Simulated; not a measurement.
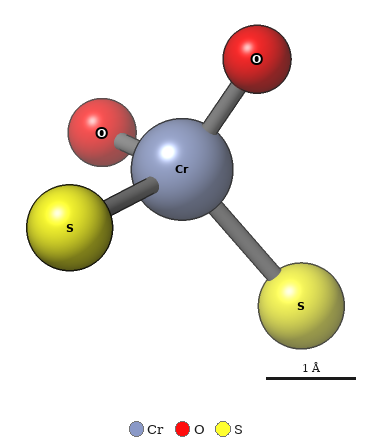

Fig. 1: The input geometry (ball-and-stick view, seen at a tilt). Sticks mark near contacts.

# Single-point calculation of CrS$_{2}$O$_{2}$ (charge −2)

- system: CrS$_{2}$O$_{2}$, charge −2
- method: RKS r2SCANh-D4/def2-TZVPD

The geometry comes from this level: PBE0-D4/def2-SVPD.

The input
```yaml
crystal:
  periodic: [false, false, false]
  atoms:
    - {symbol: Cr, position_ang: [0.096764, -0.000476, 0.067561]}
    - {symbol: O, position_ang: [0.095636, -0.015317, 1.653073]}
    - {symbol: O, position_ang: [1.584896, 0.007241, -0.479686]}
    - {symbol: S, position_ang: [-0.891801, 1.770956, -0.603736]}
    - {symbol: S, position_ang: [-0.885496, -1.762404, -0.637203]}
basis:
  gaussian: {orbitals: def2-TZVPD, initial_orbitals: start.molden}
total_charge: -2
hamiltonian: {xc: {name: r2SCANh}, dispersion: d4}
scf: {omitted_lower_state_checks: [starts]}
output: {orbitals: {seedname: orbitals}}
```

Machine: 4 threads of Intel Xeon @ 2.50GHz, 180 GiB of memory available, shared host.

Launch command:
```bash
dft run in.yaml --threads 4 --pin off --events-out ev --progress --plain --max-ram 3916MiB
```

Output
```
Functional definition: r2SCANh
  name "r2SCANh"
  cite "Bursch, Neugebauer, Ehlert & Grimme, J. Chem. Phys. 156, 134105 (2022) doi:10.1063/5.0086040"
  cite "Furness, Kaplan, Ning, Perdew & Sun, J. Phys. Chem. Lett. 11, 8208 (2020) doi:10.1021/acs.jpclett.0c02405"
  cite "Furness, Kaplan, Ning, Perdew & Sun, J. Phys. Chem. Lett. 11, 9248 (2020) doi:10.1021/acs.jpclett.0c03077"
  parent r2scan
  parameter a = 0.1
  parameter k0 = 0.174
  parameter k1 = 0.065
  parameter a1 = 4.9479
  exchange = (1 - a)*r2scan_x(k0 = k0, k1 = k1, a1 = a1) + a*exact_x
  correlation = r2scan_c
these checks for a lower state are left out or cut short: starts
1396 factors; their error is unknown
mean field evaluation 1: about -54186.7557 eV, gradient 7.7e0 eV
mean field evaluation 2: about -54186.7940 eV, gradient 6.5e-2 eV
mean field evaluation 4: about -54186.8384 eV, gradient 4.4e-4 eV
mean field -54186.83843024 eV, -1991.3295831529 hartree, gradient 8.6e-6 eV, S^2 0.000000; 0 other end points of the search recorded, 0 dependent functions left out
reference -54186.83844540 eV, -1991.3295837102 hartree; 37, 37 occupied and 183, 183 virtual orbitals, 1396 factors
Total energy: -54186.90129086 eV, -1991.3318932383 hartree
Checks for a lower state left out: starts
```

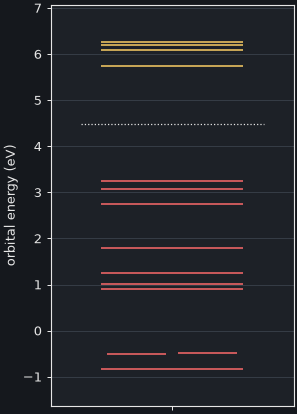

Fig. 2: Orbital energies near the frontier; the dotted line parts filled from empty levels, and levels within 0.02 eV of each other stand side by side. Highest filled 3.24 eV, lowest empty 5.74 eV, 2.50 eV apart.

Key numbers

- outcome: converged
- total energy: −54186.9013 eV
- mean-field energy: −54186.8384 eV
- dispersion energy: −0.0628 eV
- SCF solution under orbital rotations: stable
- HOMO: 3.24 eV
- LUMO: 5.74 eV
- wall time: 12 s (CPU time 44 s)
- peak memory: 0.73 GiB

A multiply charged ion in the gas phase: its levels are not those in solution or in a crystal. The highest filled orbital lies above zero: either the extra electron isn't bound at this level, or the self-interaction error of the functional lifts the level.
